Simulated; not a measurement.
# SiC (P6_3mc): the host for defect calculations

Aim: the runs on the perfect crystal SiC (P6_3mc) that a defect calculation needs first.

Main program and level: unnamed code; plane-wave PAW DFT, r2SCAN; relaxation of the defect-free supercell from its symmetric sites; PAW set soft_1, in the first sound run; inputs show where later runs differ.

**1. Set-up**

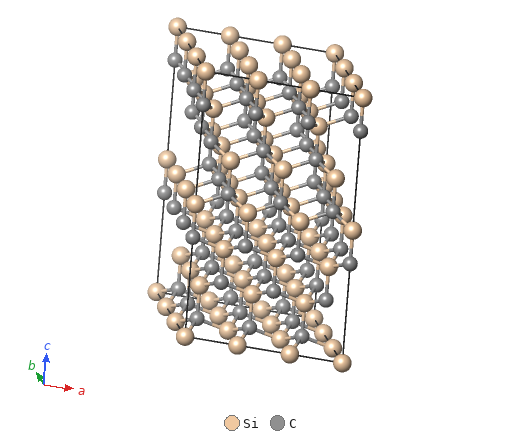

The starting structure, seen slightly off an axis (silicon light orange, carbon grey). Bonds to atoms that aren't drawn are left out. Some periodic images of atoms are drawn too.

The cell holds 108 atoms: 54 Si and 54 C. Its edges and angles: a = 9.236 Å, b = 9.236 Å, c = 15.108 Å, α = 90.0°, β = 90.0°, γ = 120.0°.

**2. Defect free supercell relaxed from its symmetric sites**

This cell, the one that will hold the defects, is built from the relaxed host. Its coarser k-points can move the atoms a little, so it is relaxed from the symmetric sites, as the reference for the test of stability.

The input, pristine.symmetric/input.yaml:

```yaml
crystal:
  lattice:
    - [9.2359949282, 0.0, 0.0]
    - [-4.6179974641, 7.998606237, 0.0]
    - [0.0, 0.0, 15.1078644027]
  atoms:
    - { symbol: Si, position: [0.1111111111, 0.2222222222, 0.8329853991] }
    - { symbol: Si, position: [0.2222222222, 0.1111111111, 0.3329853991] }
    - { symbol: Si, position: [0.2222222222, 0.1111111111, 0.666501017] }
    - { symbol: Si, position: [0.1111111111, 0.2222222222, 0.166501017] }
    - { symbol: Si, position: [0.0, 0.0, 0.4997224787] }
    - { symbol: Si, position: [0.0, 0.0, 0.9997224787] }
    - { symbol: C, position: [0.0, 0.0, 0.8743669375] }
    - { symbol: C, position: [0.0, 0.0, 0.3743669375] }
    - { symbol: C, position: [0.1111111111, 0.2222222222, 0.7079966829] }
    - { symbol: C, position: [0.2222222222, 0.1111111111, 0.2079966829] }
    - { symbol: C, position: [0.2222222222, 0.1111111111, 0.5415284848] }
    - { symbol: C, position: [0.1111111111, 0.2222222222, 0.0415284848] }
    - { symbol: Si, position: [0.1111111111, 0.5555555556, 0.8329853991] }
    - { symbol: Si, position: [0.2222222222, 0.4444444444, 0.3329853991] }
    - { symbol: Si, position: [0.2222222222, 0.4444444444, 0.666501017] }
    - { symbol: Si, position: [0.1111111111, 0.5555555556, 0.166501017] }
    - { symbol: Si, position: [0.0, 0.3333333333, 0.4997224787] }
    - { symbol: Si, position: [0.0, 0.3333333333, 0.9997224787] }
    - { symbol: C, position: [0.0, 0.3333333333, 0.8743669375] }
    - { symbol: C, position: [0.0, 0.3333333333, 0.3743669375] }
    - { symbol: C, position: [0.1111111111, 0.5555555556, 0.7079966829] }
    - { symbol: C, position: [0.2222222222, 0.4444444444, 0.2079966829] }
    - { symbol: C, position: [0.2222222222, 0.4444444444, 0.5415284848] }
    - { symbol: C, position: [0.1111111111, 0.5555555556, 0.0415284848] }
    - { symbol: Si, position: [0.1111111111, 0.8888888889, 0.8329853991] }
    - { symbol: Si, position: [0.2222222222, 0.7777777778, 0.3329853991] }
    - { symbol: Si, position: [0.2222222222, 0.7777777778, 0.666501017] }
    - { symbol: Si, position: [0.1111111111, 0.8888888889, 0.166501017] }
    - { symbol: Si, position: [0.0, 0.6666666667, 0.4997224787] }
    - { symbol: Si, position: [0.0, 0.6666666667, 0.9997224787] }
[... 72 atom lines left out ...]
    - { symbol: C, position: [0.6666666667, 0.6666666667, 0.8743669375] }
    - { symbol: C, position: [0.6666666667, 0.6666666667, 0.3743669375] }
    - { symbol: C, position: [0.7777777778, 0.8888888889, 0.7079966829] }
    - { symbol: C, position: [0.8888888889, 0.7777777778, 0.2079966829] }
    - { symbol: C, position: [0.8888888889, 0.7777777778, 0.5415284848] }
    - { symbol: C, position: [0.7777777778, 0.8888888889, 0.0415284848] }
basis:
  ecutwfc: 500
  xc_grid: 2
hamiltonian:
  xc: r2scan
  pseudopotentials: { kind: paw, paw: { folder: soft_1 } }
kpoints:
  mp_grid: { grid: [1, 1, 1], shift: [0.25, 0.25, 0.25] }
scf:
  occupations: { method: fermi_dirac, width: 0.01 }
  max_iter: 80
output:
  forces: true
relax:
  f_tol: 0.01
  max_steps: 60
  escape_saddle: false
checkpoint:
  write: "../pristine.symmetric.run"
  compress: false
  write_wavefunctions: false
  write_every: 100000
```

Command:

```console
> dft run input.yaml --threads 4 --pin off --max-ram 15073MiB --backend cpu --events-out ev --progress --plain --runs-dir out
```

Numbers of over 12 decimals in the logs are rounded to 6 here.

What it wrote:

```text
[... repeated set-up lines and file paths are left out, and long positions are rounded to six places ...]
Engine: dft, aarch64-unknown-linux-gnu
Pseudopotentials: kind: paw
Pseudopotential: Si, paw, valence charge 4, recommended cutoff 500 eV (meta_gga), soft_1/Si.paw
Pseudopotential: C, paw, valence charge 4, recommended cutoff 500 eV (meta_gga), soft_1/C.paw
Functional definition: r2SCAN
  parameter k0 = 0.174
  parameter k1 = 0.065
  parameter a1 = 4.9479
  exchange = r2scan_x(k0 = k0, k1 = k1, a1 = a1)
  correlation = r2scan_c
Crystal: 108 atoms, lattice volume = 1116.095 Å³
Basis set: ecut = 500 eV, 28399 PW (Γ), exchange–correlation on 144×144×240 points (8 copies of the dense FFT grid, shifted against one another)
Bands: 324, of which v1, the nominal top of the filled ones, is band 216 counted from 1 (215 counted from 0)
Symmetry: 18 space group operations
k-points: 1
Non-local potential: Si, projectors of the file, l = 0: 2, l = 1: 2, l = 2: 1
Non-local potential: C, projectors of the file, l = 0: 2, l = 1: 2, l = 2: 1
PAW form: soft (Blöchl's): semilocal exchange-correlation on the pseudo side does not see the compensation charge
PAW frozen core: Si, regenerated for the run's functional (the file was generated under x = pbe(κ = 0.804, μ = 0.219515), c = pbe(β = 0.066725))
PAW frozen core: C, regenerated for the run's functional (the file was generated under x = pbe(κ = 0.804, μ = 0.219515), c = pbe(β = 0.066725))
PAW one-centre angular grid: Si, 302 points (default); XC on 160 Gauss nodes
PAW one-centre angular grid: C, 302 points (default); XC on 219 of its mesh's 2255 points in the sphere
Initial density: superposition of atomic densities (chi_scale 0.1, normalization cell, long waves kept (reshape's long-wave potential 0.00 eV rms))
Initial wavefunctions: pseudopotential atomic-orbital guess
Functional: x = r2scan, c = r2scan; τ floored in thin density (d = 2e-4 eV/Å³)
SCF iter   1: F=—  HF=-48193.967945 eV  |F-HF|=—  |Δ(HF+E_count)|=         —  Δρ=1.32e-1  dr2=2.39e2  dr2_τ=2.74e1  ethr=3.10e-3  ⟨swp⟩=6.0  Hψ=1493  notcnv=0  defer=61
preconditioner: auto → Resta (q_TF=auto, 2.329 Å⁻¹)  ε∞=3.9  [insulator: Δε(μ)=4.443 eV  Ē_g=13.605 eV  σ=0.010 eV  W_gap=1.00  n_scr=244 (ndim 8)  ℏωp=23.1 eV  f_vac=0.000  D(μ)=0.00/eV (n_scr^D=0)  ε∞_Penn≈3.9]
SCF iter   2: F=—  HF=-48134.134417 eV  |F-HF|=—  |Δ(HF+E_count)|=    5.98e1  Δρ=4.89e-2  dr2=2.51e1  dr2_τ=2.73e0  ethr=3.10e-3  ⟨swp⟩=4.0  Hψ=761  notcnv=0  defer=103
SCF iter   3: F=—  HF=-48135.773989 eV  |F-HF|=—  |Δ(HF+E_count)|=    1.64e0  Δρ=1.87e-2  dr2=2.56e0  dr2_τ=8.66e-2  ethr=3.10e-3  ⟨swp⟩=2.0  Hψ=426  notcnv=0  defer=29
automatic band count: iteration 3 solves 250 bands in place of 324: the levels show a gap, and the empty bands left out lie too high to hold charge; the band table lists the bands solved (type scf.n_extra_bands for more)
SCF iter   4: F=—  HF=-48136.262984 eV  |F-HF|=—  |Δ(HF+E_count)|=   4.89e-1  Δρ=1.66e-3  dr2=1.98e-2  dr2_τ=2.28e-3  ethr=5.92e-4  ⟨swp⟩=3.0  Hψ=442  notcnv=0  defer=29
SCF iter   5: F=—  HF=-48136.266554 eV  |F-HF|=—  |Δ(HF+E_count)|=   3.57e-3  Δρ=2.92e-4  dr2=1.02e-3  dr2_τ=4.39e-5  ethr=4.59e-6  ⟨swp⟩=2.0  Hψ=442  notcnv=0  defer=29
SCF iter   6: F=—  HF=-48136.266668 eV  |F-HF|=—  |Δ(HF+E_count)|=   1.14e-4  Δρ=6.13e-5  dr2=3.79e-5  dr2_τ=2.82e-6  ethr=2.36e-7  ⟨swp⟩=3.0  Hψ=590  notcnv=0  defer=29
SCF iter   7: F=—  HF=-48136.266673 eV  |F-HF|=—  |Δ(HF+E_count)|=   4.57e-6  Δρ=2.25e-5  dr2=7.02e-6  dr2_τ=8.09e-7  ethr=5.79e-10  ⟨swp⟩=5.0  Hψ=1038  notcnv=0
SCF iter   8: F=-48136.266672 eV  HF=-48136.266672 eV  |F-HF|=2.16e-8  |Δ(HF+E_count)|=   1.28e-6  Δρ=3.17e-6  dr2=7.77e-8  dr2_τ=2.92e-9  ethr=5.79e-10  ⟨swp⟩=5.0  Hψ=1008  notcnv=0
SCF 1 converged in 8 iterations: F = -48136.266672 eV  dr2 = 7.77e-8
  greatest PAW one-centre occupation: 0.661 electrons in one spin orbital (limit 2), on the C atom at site 103 (counted from 0), in its partial waves of l = 0
relax step   1: F+E_penalty+E_count = -48136.26667156 eV  Δ(F+E_penalty+E_count) = +0.000e0 eV  max|allowed force component| = 6.339e-2 eV/Å  Δτ_max = 0.0000 Å  (8 SCF iters, dr2 threshold 2.50e-6 eV, accepted)
[... the SCF cycles and remarks between the steps are left out from here to the last step ...]
relax step   2: F+E_penalty+E_count = -48136.27246614 eV  Δ(F+E_penalty+E_count) = -5.795e-3 eV  max|allowed force component| = 3.569e-2 eV/Å  Δτ_max = 0.0093 Å  (5 SCF iters, dr2 threshold 2.51e-7 eV, accepted)
SCF iter   1: F=—  HF=-48136.275216 eV  |F-HF|=—  |Δ(HF+E_count)|=         —  Δρ=2.24e-4  dr2=5.20e-4  dr2_τ=5.11e-4  ethr=8.88e-7  ⟨swp⟩=4.0  Hψ=531  notcnv=0  defer=29
automatic band count: iteration 1 solves 250 bands in place of 324: the levels show a gap, and the empty bands left out lie too high to hold charge; the band table lists the bands solved (type scf.n_extra_bands for more)
SCF iter   2: F=—  HF=-48136.275151 eV  |F-HF|=—  |Δ(HF+E_count)|=   6.52e-5  Δρ=1.27e-4  dr2=1.66e-4  dr2_τ=6.96e-7  ethr=1.20e-7  ⟨swp⟩=2.0  Hψ=411  notcnv=0  defer=29
SCF iter   3: F=—  HF=-48136.275136 eV  |F-HF|=—  |Δ(HF+E_count)|=   1.55e-5  Δρ=1.63e-5  dr2=1.86e-6  dr2_τ=1.22e-7  ethr=3.84e-8  ⟨swp⟩=2.0  Hψ=427  notcnv=0  defer=29
SCF iter   4: F=—  HF=-48136.274759 eV  |F-HF|=—  |Δ(HF+E_count)|=   3.76e-4  Δρ=4.49e-6  dr2=2.10e-7  dr2_τ=1.34e-8  ethr=4.30e-10  ⟨swp⟩=2.0  Hψ=436  notcnv=0  defer=29
SCF iter   5: F=-48136.274759 eV  HF=-48136.274759 eV  |F-HF|=2.31e-9  |Δ(HF+E_count)|=   2.09e-8  Δρ=1.07e-6  dr2=1.18e-8  dr2_τ=4.07e-10  ethr=2.31e-11  ⟨swp⟩=4.0  Hψ=844  notcnv=0
SCF 3 converged in 5 iterations: F = -48136.274759 eV  dr2 = 1.18e-8
relax step   3: F+E_penalty+E_count = -48136.27475927 eV  Δ(F+E_penalty+E_count) = -2.293e-3 eV  max|allowed force component| = 9.557e-3 eV/Å  Δτ_max = 0.0016 Å  (5 SCF iters, accepted)
iter 1 solved again at ethr=2.75e-12 eV; its pass at ethr=3.10e-3 eV (dr2=1.19e-8 eV) is discarded
SCF iter   1: F=—  HF=-48136.274759 eV  |F-HF|=—  |Δ(HF+E_count)|=         —  Δρ=1.07e-6  dr2=1.18e-8  dr2_τ=4.10e-10  ethr=2.75e-12  ⟨swp⟩=1.0  Hψ=1278  notcnv=0  defer=103
SCF iter   2: F=-48136.274759 eV  HF=-48136.274759 eV  |F-HF|=1.46e-10  |Δ(HF+E_count)|=  3.93e-10  Δρ=6.02e-7  dr2=3.48e-9  dr2_τ=5.36e-11  ethr=2.73e-12  ⟨swp⟩=3.0  Hψ=701  notcnv=0
SCF 4 converged in 2 iterations: F = -48136.274759 eV  dr2 = 3.48e-9
SCF converged after 2 iterations
Free energy (F): -48136.274759 eV
Harris-Foulkes:  -48136.274759 eV  (|F-HF|=1.46e-10)
Internal energy: -48136.274759 eV  (E = F + TS)
E sigma→0 (E₀):  -48136.274759 eV
Fermi energy:    10.673664 eV
--- Per-component energies (eV) ---
[...]
atom  35  C      0.00827110    -0.00454513     0.00436980
  atom  36  C     -0.00807175     0.00489042     0.00436980
  atom  37  Si    -0.00867881     0.00472945    -0.00562540
  atom  38  Si     0.00843523    -0.00515134    -0.00562540
  atom  39  Si    -0.00942671     0.00559421    -0.00610501
  atom  40  Si     0.00955808    -0.00536666    -0.00610501
[...]
atom  97  Si    -0.00867881     0.00472945    -0.00562540
  atom  98  Si     0.00843523    -0.00515134    -0.00562540
  atom  99  Si    -0.00942671     0.00559421    -0.00610501
  atom 100  Si     0.00955808    -0.00536666    -0.00610501
  atom 101  Si    -0.00646915     0.00320338    -0.00523577
  atom 102  Si     0.00600878    -0.00400076    -0.00523577
  atom 103  C      0.00549682    -0.00276218     0.00363911
  atom 104  C     -0.00514052     0.00337929     0.00363911
  atom 105  C      0.00916302    -0.00526208     0.00342076
  atom 106  C     -0.00913860     0.00530437     0.00342076
  atom 107  C      0.00827110    -0.00454513     0.00436980
  atom 108  C     -0.00807175     0.00489042     0.00436980
  max |Σ_I F_I| component: 9.97e-2 eV/Å
--- Relaxed structure (3 steps of the walk, 3 accepted, 0 SCFs on fresh bases) ---
  F+E_penalty+E_count = -48136.27475927 eV   max|allowed force component| = 9.557e-3 eV/Å
  atoms:
    - { symbol: Si, position: [0.111591, 0.221713, 0.832940] }
    - { symbol: Si, position: [0.221713, 0.111591, 0.332940] }
    - { symbol: Si, position: [0.222271, 0.111024, 0.666446] }
    - { symbol: Si, position: [0.111024, 0.222271, 0.166446] }
    - { symbol: Si, position: [-0.000372, 0.000423, 0.499671] }
    - { symbol: Si, position: [0.000423, -0.000372, 0.999671] }
    - { symbol: C, position: [0.000671, -0.000683, 0.874431] }
    - { symbol: C, position: [-0.000683, 0.000671, 0.374431] }
    - { symbol: C, position: [0.111330, 0.221959, 0.708058] }
    - { symbol: C, position: [0.221959, 0.111330, 0.208058] }
    - { symbol: C, position: [0.222011, 0.111396, 0.541556] }
    - { symbol: C, position: [0.111396, 0.222011, 0.041556] }
    - { symbol: Si, position: [0.111591, 0.555046, 0.832940] }
    - { symbol: Si, position: [0.221713, 0.444924, 0.332940] }
    - { symbol: Si, position: [0.222271, 0.444357, 0.666446] }
    - { symbol: Si, position: [0.111024, 0.555605, 0.166446] }
    - { symbol: Si, position: [-0.000372, 0.333756, 0.499671] }
    - { symbol: Si, position: [0.000423, 0.332961, 0.999671] }
    - { symbol: C, position: [0.000671, 0.332650, 0.874431] }
    - { symbol: C, position: [-0.000683, 0.334004, 0.374431] }
    - { symbol: C, position: [0.111330, 0.555293, 0.708058] }
    - { symbol: C, position: [0.221959, 0.444663, 0.208058] }
    - { symbol: C, position: [0.222011, 0.444729, 0.541556] }
    - { symbol: C, position: [0.111396, 0.555344, 0.041556] }
    - { symbol: Si, position: [0.111591, 0.888380, 0.832940] }
    - { symbol: Si, position: [0.221713, 0.778257, 0.332940] }
    - { symbol: Si, position: [0.222271, 0.777691, 0.666446] }
    - { symbol: Si, position: [0.111024, 0.888938, 0.166446] }
    - { symbol: Si, position: [-0.000372, 0.667090, 0.499671] }
    - { symbol: Si, position: [0.000423, 0.666295, 0.999671] }
    - { symbol: C, position: [0.000671, 0.665983, 0.874431] }
    - { symbol: C, position: [-0.000683, 0.667337, 0.374431] }
    - { symbol: C, position: [0.111330, 0.888626, 0.708058] }
    - { symbol: C, position: [0.221959, 0.777997, 0.208058] }
    - { symbol: C, position: [0.222011, 0.778062, 0.541556] }
    - { symbol: C, position: [0.111396, 0.888677, 0.041556] }
    - { symbol: Si, position: [0.444924, 0.221713, 0.832940] }
    - { symbol: Si, position: [0.555046, 0.111591, 0.332940] }
    - { symbol: Si, position: [0.555605, 0.111024, 0.666446] }
    - { symbol: Si, position: [0.444357, 0.222271, 0.166446] }
    - { symbol: Si, position: [0.332961, 0.000423, 0.499671] }
    - { symbol: Si, position: [0.333756, -0.000372, 0.999671] }
    - { symbol: C, position: [0.334004, -0.000683, 0.874431] }
    - { symbol: C, position: [0.332650, 0.000671, 0.374431] }
    - { symbol: C, position: [0.444663, 0.221959, 0.708058] }
    - { symbol: C, position: [0.555293, 0.111330, 0.208058] }
    - { symbol: C, position: [0.555344, 0.111396, 0.541556] }
    - { symbol: C, position: [0.444729, 0.222011, 0.041556] }
    - { symbol: Si, position: [0.444924, 0.555046, 0.832940] }
    - { symbol: Si, position: [0.555046, 0.444924, 0.332940] }
    - { symbol: Si, position: [0.555605, 0.444357, 0.666446] }
    - { symbol: Si, position: [0.444357, 0.555605, 0.166446] }
    - { symbol: Si, position: [0.332961, 0.333756, 0.499671] }
    - { symbol: Si, position: [0.333756, 0.332961, 0.999671] }
    - { symbol: C, position: [0.334004, 0.332650, 0.874431] }
    - { symbol: C, position: [0.332650, 0.334004, 0.374431] }
    - { symbol: C, position: [0.444663, 0.555293, 0.708058] }
    - { symbol: C, position: [0.555293, 0.444663, 0.208058] }
    - { symbol: C, position: [0.555344, 0.444729, 0.541556] }
    - { symbol: C, position: [0.444729, 0.555344, 0.041556] }
    - { symbol: Si, position: [0.444924, 0.888380, 0.832940] }
    - { symbol: Si, position: [0.555046, 0.778257, 0.332940] }
    - { symbol: Si, position: [0.555605, 0.777691, 0.666446] }
    - { symbol: Si, position: [0.444357, 0.888938, 0.166446] }
    - { symbol: Si, position: [0.332961, 0.667090, 0.499671] }
    - { symbol: Si, position: [0.333756, 0.666295, 0.999671] }
    - { symbol: C, position: [0.334004, 0.665983, 0.874431] }
    - { symbol: C, position: [0.332650, 0.667337, 0.374431] }
    - { symbol: C, position: [0.444663, 0.888626, 0.708058] }
    - { symbol: C, position: [0.555293, 0.777997, 0.208058] }
    - { symbol: C, position: [0.555344, 0.778062, 0.541556] }
    - { symbol: C, position: [0.444729, 0.888677, 0.041556] }
    - { symbol: Si, position: [0.778257, 0.221713, 0.832940] }
    - { symbol: Si, position: [0.888380, 0.111591, 0.332940] }
    - { symbol: Si, position: [0.888938, 0.111024, 0.666446] }
    - { symbol: Si, position: [0.777691, 0.222271, 0.166446] }
    - { symbol: Si, position: [0.666295, 0.000423, 0.499671] }
    - { symbol: Si, position: [0.667090, -0.000372, 0.999671] }
    - { symbol: C, position: [0.667337, -0.000683, 0.874431] }
    - { symbol: C, position: [0.665983, 0.000671, 0.374431] }
    - { symbol: C, position: [0.777997, 0.221959, 0.708058] }
    - { symbol: C, position: [0.888626, 0.111330, 0.208058] }
    - { symbol: C, position: [0.888677, 0.111396, 0.541556] }
    - { symbol: C, position: [0.778062, 0.222011, 0.041556] }
    - { symbol: Si, position: [0.778257, 0.555046, 0.832940] }
    - { symbol: Si, position: [0.888380, 0.444924, 0.332940] }
    - { symbol: Si, position: [0.888938, 0.444357, 0.666446] }
    - { symbol: Si, position: [0.777691, 0.555605, 0.166446] }
    - { symbol: Si, position: [0.666295, 0.333756, 0.499671] }
    - { symbol: Si, position: [0.667090, 0.332961, 0.999671] }
    - { symbol: C, position: [0.667337, 0.332650, 0.874431] }
    - { symbol: C, position: [0.665983, 0.334004, 0.374431] }
    - { symbol: C, position: [0.777997, 0.555293, 0.708058] }
    - { symbol: C, position: [0.888626, 0.444663, 0.208058] }
    - { symbol: C, position: [0.888677, 0.444729, 0.541556] }
    - { symbol: C, position: [0.778062, 0.555344, 0.041556] }
    - { symbol: Si, position: [0.778257, 0.888380, 0.832940] }
    - { symbol: Si, position: [0.888380, 0.778257, 0.332940] }
    - { symbol: Si, position: [0.888938, 0.777691, 0.666446] }
    - { symbol: Si, position: [0.777691, 0.888938, 0.166446] }
    - { symbol: Si, position: [0.666295, 0.667090, 0.499671] }
    - { symbol: Si, position: [0.667090, 0.666295, 0.999671] }
    - { symbol: C, position: [0.667337, 0.665983, 0.874431] }
    - { symbol: C, position: [0.665983, 0.667337, 0.374431] }
    - { symbol: C, position: [0.777997, 0.888626, 0.708058] }
    - { symbol: C, position: [0.888626, 0.777997, 0.208058] }
    - { symbol: C, position: [0.888677, 0.778062, 0.541556] }
    - { symbol: C, position: [0.778062, 0.888677, 0.041556] }
```

Run time: 71 s. Hardware: 4 threads of Arm Neoverse V1, shared host; peak memory 2.7 GiB.

The steps of the relaxation:

```csv
step,energy less that of the first step (eV),largest force component (eV/Å)
1,0.0000,0.0634
2,-0.0058,0.0357
3,-0.0081,0.0096
```

The run keeps the 18 symmetry operations that it works with, so distortions that break them were not tested.

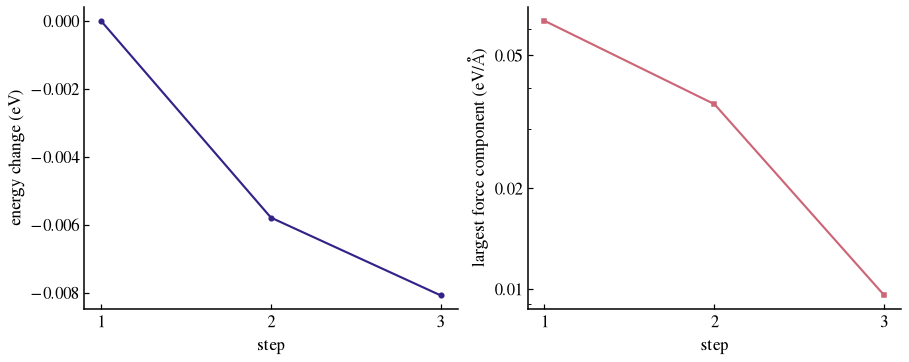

Energy and largest force along the relaxation.

The atoms that moved most (Å):

```csv
atom,dx,dy,dz,length
C67,0.009,-0.005,0.001,0.011
C31,0.009,-0.005,0.001,0.011
C19,0.009,-0.005,0.001,0.011
C7,0.009,-0.005,0.001,0.011
C79,0.009,-0.005,0.001,0.011
C55,0.009,-0.005,0.001,0.011
C91,0.009,-0.005,0.001,0.011
C44,-0.009,0.005,0.001,0.011
```

First to last step the energy falls by 0.008 eV; the largest move, 0.011 Å, is that of C31 and 17 other atoms alike.

(Continued in part 2 of 2.)

[Logs are printed without paths, hosts, clocks, repeated set-up lines and the standing remarks that a program may print on its own settings, such as how far it seeks lower states.]

[Hosts, paths, dates, database ids (printed as entryN), source tags and the programs' standing remarks are cut or masked in the printed files.]

[Runs of the host that timed out are not shown.]

[For some hosts the program warned that the k-mesh of the response run may be too coarse for force constants and the static dielectric constant; such warnings are not always shown.]
